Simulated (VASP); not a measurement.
# Mo: a failed or faulty run and its cure

System: Mo (slab, 5 atoms in the cell).
Method of run 1: Kohn-Sham DFT of a periodic cell, PBEsol, VASP PAW PBE potentials, recommended, no spin polarisation (VASP 6.6.1).

The structure derives from an entry of the Crystallography Open Database. The run did not end well. 

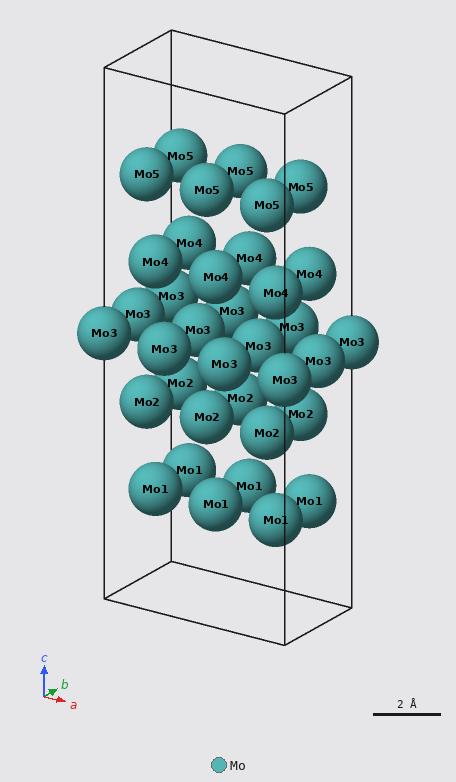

**Figure 1.** The input geometry (spheres-only view of the 3 × 2 repeat of the cell, with the vacuum cut short, seen slightly off an axis; atoms are numbered from 1 in the order of the input).

**INCAR, run 1**
```
SYSTEM = Mo
PREC     = Accurate       ! precision mode
ENCUT    = 520            ! plane-wave cutoff, eV
EDIFF    = 1E-6           ! SCF threshold, eV
ISMEAR   = 0              ! smearing method
SIGMA    = 0.05           ! smearing width, eV
LREAL    = .False.        ! projectors in reciprocal space
LASPH    = .True.         ! aspherical terms in the spheres
NELM     = 80             ! most SCF steps
ALGO     = Fast           ! electronic algorithm
ISIF     = 2              ! what is computed and relaxed
LWAVE    = .False.        ! write WAVECAR
LCHARG   = .False.        ! write CHGCAR
LDIPOL   = .True.       
IDIPOL   = 3            
DIPOL    = 0.5 0.5 0.500
GGA      = PS             ! functional
NBANDS   = 37             ! bands
IMIX     = 4            
AMIX     = 0.4          
BMIX     = 1.0          
MAXMIX   = -45          
NELMDL   = -5
```

**KPOINTS, run 1**
```
Automatic mesh
0
Gamma
  7 7 1
  0 0 0
```

**POSCAR, run 1**
```
Mo
1.0
    2.8496403282      0.0000000000      0.0000000000
   -1.4248201641      2.4678609159      0.0000000000
    0.0000000000      0.0000000000     24.3068863393
Mo
5
Direct
    0.6666666667      0.3333333333      0.3085545345
    0.3333333333      0.6666666667      0.4042772673
    0.0000000000      0.0000000000      0.5000000000
    0.6666666667      0.3333333333      0.5957227327
    0.3333333333      0.6666666667      0.6914454655
```

Command:
```bash
cat potpaw_PBE.64/Mo_sv/POTCAR > POTCAR
mpirun -np 1 vasp_std > vasp.out
```

Hardware: 1 thread of Intel Xeon (Sapphire Rapids), 176 GiB of memory available, shared host.

**OSZICAR and lines of OUTCAR (run 1)**
```
N       E                     dE             d eps       ncg     rms          rms(c)
DAV:   1     0.850761899497E+03    0.85076E+03   -0.45716E+04   728   0.179E+03
DAV:   2    -0.186505112472E+02   -0.86941E+03   -0.86427E+03   656   0.538E+02
DAV:   3    -0.559035356860E+02   -0.37253E+02   -0.36804E+02   832   0.901E+01
DAV:   4    -0.583790401097E+02   -0.24755E+01   -0.23862E+01   800   0.146E+01
DAV:   5    -0.587221261276E+02   -0.34309E+00   -0.32556E+00   827   0.337E+00    0.282E+01
RMM:   6    -0.593427854925E+02   -0.62066E+00   -0.54959E+01   798   0.232E+01    0.103E+01
RMM:   7    -0.608641807282E+02   -0.15214E+01   -0.52492E+01   830   0.200E+01    0.920E+00
RMM:   8    -0.542592459268E+02    0.66049E+01   -0.80018E+00   734   0.102E+01    0.432E+00
RMM:   9    -0.542192306596E+02    0.40015E-01   -0.35443E+00   839   0.407E+00    0.322E+00
RMM:  10    -0.540645709891E+02    0.15466E+00   -0.11622E+00   836   0.281E+00    0.252E+00
[... 60 further cycles ...]
RMM:  71    -0.540864357377E+02    0.22308E-03   -0.19382E-03   726   0.270E-02    0.179E-01
RMM:  72    -0.540865931373E+02   -0.15740E-03   -0.18565E-03   597   0.151E-02    0.179E-01
RMM:  73    -0.540867072490E+02   -0.11411E-03   -0.15600E-03   498   0.124E-02    0.178E-01
RMM:  74    -0.540868424953E+02   -0.13525E-03   -0.16129E-03   403   0.111E-02    0.178E-01
RMM:  75    -0.540868657919E+02   -0.23297E-04   -0.14663E-03   576   0.142E-02    0.175E-01
RMM:  76    -0.540864955386E+02    0.37025E-03   -0.18015E-03   776   0.352E-02    0.155E-01
RMM:  77    -0.540865690098E+02   -0.73471E-04   -0.13643E-03   666   0.202E-02    0.151E-01
RMM:  78    -0.540866411451E+02   -0.72135E-04   -0.11846E-03   572   0.153E-02    0.148E-01
RMM:  79    -0.540867547225E+02   -0.11358E-03   -0.10375E-03   414   0.117E-02    0.149E-01
RMM:  80    -0.540868480096E+02   -0.93287E-04   -0.10663E-03   376   0.102E-02
   1 F= -.54086848E+02 E0= -.54077246E+02  d E =-.192035E-01
[... from OUTCAR:]
  free energy    TOTEN  =       -54.08684801 eV
  energy without entropy =      -54.06764453  energy(sigma->0) =      -54.07724627
 E-fermi :   3.1789     XC(G=0):  -7.1463     alpha+bet : -9.1391
  free  energy   TOTEN  =       -54.0868480096 eV
  energy  without entropy=      -54.0676445316  energy(sigma->0) =      -54.07724627
ed to include      |
|     a few unoccupied bands to accelerate the convergence of                 |
|     molecular-dynamics runs (even for insulators or semiconductors),        |
|     since the presence of unoccupied bands improves wavefunction            |
|     prediction and helps to suppress 'band-crossings'.                      |
|                                                                             |
 -----------------------------------------------------------------------------
```

What went wrong, and how is the input to be mended?

The run did not converge. Its last values are not results.

A run of the same system that converges differs from this input as follows (lines with − go, lines with + come):
```diff
-NBANDS   = 37             ! bands
+NBANDS   = 41             ! bands
```

**OSZICAR and lines of OUTCAR (run 2)**
```
N       E                     dE             d eps       ncg     rms          rms(c)
DAV:   1     0.817847486789E+03    0.81785E+03   -0.45517E+04   800   0.162E+03
DAV:   2    -0.290758271279E+02   -0.84692E+03   -0.83582E+03   747   0.498E+02
DAV:   3    -0.576931488769E+02   -0.28617E+02   -0.28037E+02   895   0.803E+01
DAV:   4    -0.588094015821E+02   -0.11163E+01   -0.10852E+01   872   0.118E+01
DAV:   5    -0.588648227009E+02   -0.55421E-01   -0.54615E-01   896   0.208E+00    0.282E+01
RMM:   6    -0.668920973731E+02   -0.80273E+01   -0.47292E+01   864   0.205E+01    0.163E+01
RMM:   7    -0.719093682536E+02   -0.50173E+01   -0.56678E+01   935   0.201E+01    0.175E+01
[...]
RMM:  24    -0.541244309155E+02   -0.39105E-04   -0.24450E-04   589   0.878E-03    0.220E-03
RMM:  25    -0.541244502125E+02   -0.19297E-04   -0.11927E-04   548   0.653E-03    0.160E-03
RMM:  26    -0.541244610559E+02   -0.10843E-04   -0.10191E-04   342   0.412E-03    0.146E-03
RMM:  27    -0.541244662269E+02   -0.51710E-05   -0.54269E-05   294   0.332E-03    0.211E-03
RMM:  28    -0.541244710598E+02   -0.48329E-05   -0.44010E-05   305   0.307E-03    0.154E-03
RMM:  29    -0.541244737888E+02   -0.27290E-05   -0.24673E-05   436   0.308E-03    0.128E-03
RMM:  30    -0.541244757571E+02   -0.19683E-05   -0.19706E-05   250   0.200E-03    0.150E-03
RMM:  31    -0.541244769268E+02   -0.11697E-05   -0.11681E-05   229   0.177E-03    0.170E-03
RMM:  32    -0.541244778022E+02   -0.87535E-06   -0.87265E-06   216   0.152E-03
   1 F= -.54124478E+02 E0= -.54117343E+02  d E =-.142690E-01
[... from OUTCAR:]
  free energy    TOTEN  =       -54.12447780 eV
  energy without entropy =      -54.11020876  energy(sigma->0) =      -54.11734328
 E-fermi :   3.0017     XC(G=0):  -7.1815     alpha+bet : -9.1391
  free  energy   TOTEN  =       -54.1244778022 eV
  energy  without entropy=      -54.1102087631  energy(sigma->0) =      -54.11734328
```

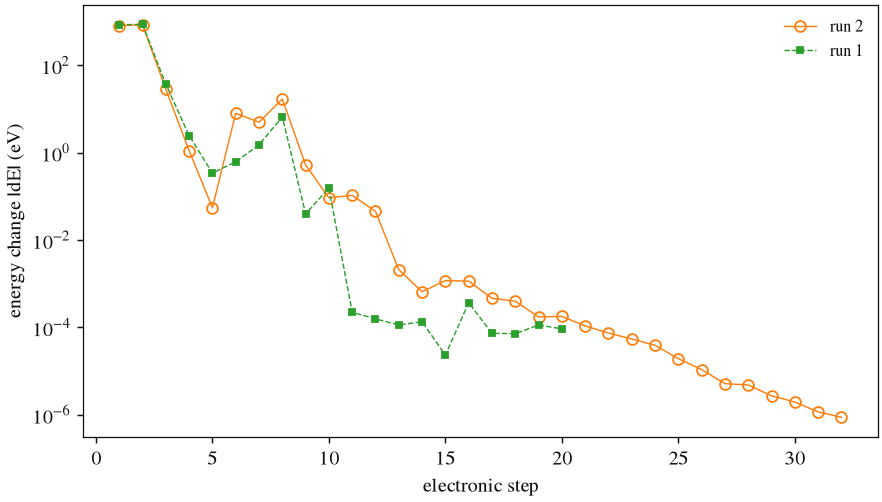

**Figure 2.** Convergence of the two runs: energy change |dE| against the electronic step. Run 2 takes 32 steps in all, and run 1 stops after 20.

**The two runs side by side**

```tsv
quantity	run 1	run 2
outcome	not converged	converged
free energy per atom (eV)	–	−10.8249
gap on the mesh (eV)	–	0.00
largest force (eV/Å)	–	0.514
SCF iterations	–	32
irreducible k-points	–	8
plane waves at Γ	–	4631
```

Time and hardware: of two timed runs behind this (inputs of 5 atoms; 1 unconverged or failed), the shorter lasted 2.9 min of wall time and the longer 5.1 min, on one MPI rank of Intel Xeon Platinum 8488C (Sapphire Rapids). The machines were shared with other jobs, which can slow a run.
